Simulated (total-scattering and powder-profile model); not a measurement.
# SrMnSbF: the same powder, randomly packed and textured

SrMnSbF, tetragonal, space group P4/nmm (No. 129), with a = 4.452 Å and c = 9.604 Å (computed by DFT). The lines were simulated for Cu Kα₁ and Kα₂ radiation, once for crystallites that point in all directions alike and once for a sample with a preferred orientation. Lines that stand closer than their width are drawn as one, and each pattern is scaled to its own strongest.

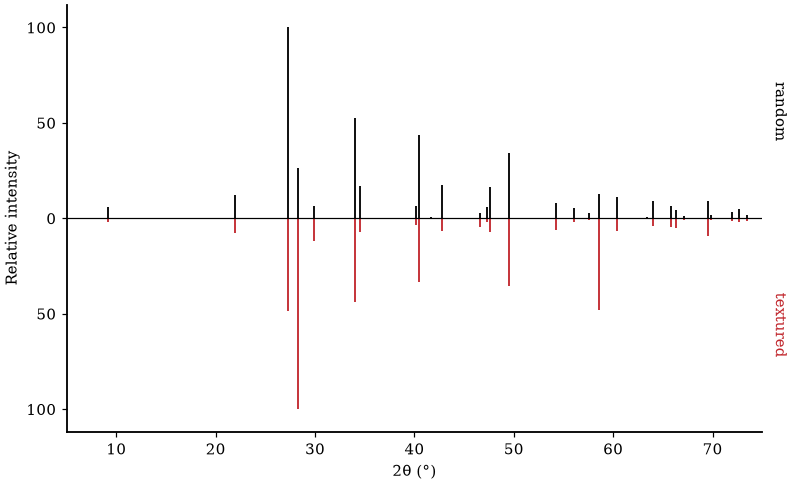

(110) at 28.3° changes most, from 26 % to 100 % of the strongest peak. The texture follows the March–Dollase function with parameter 0.5, under 1: crystallites lie mostly with (110) planes parallel to the sample's surface, as plates do, and reflections of planes near to them gain. All lines stay in place. Only the intensities mislead, for instance when they are used to find atomic positions or phase fractions. The run says nothing on whether this crystal structure is the stable one.
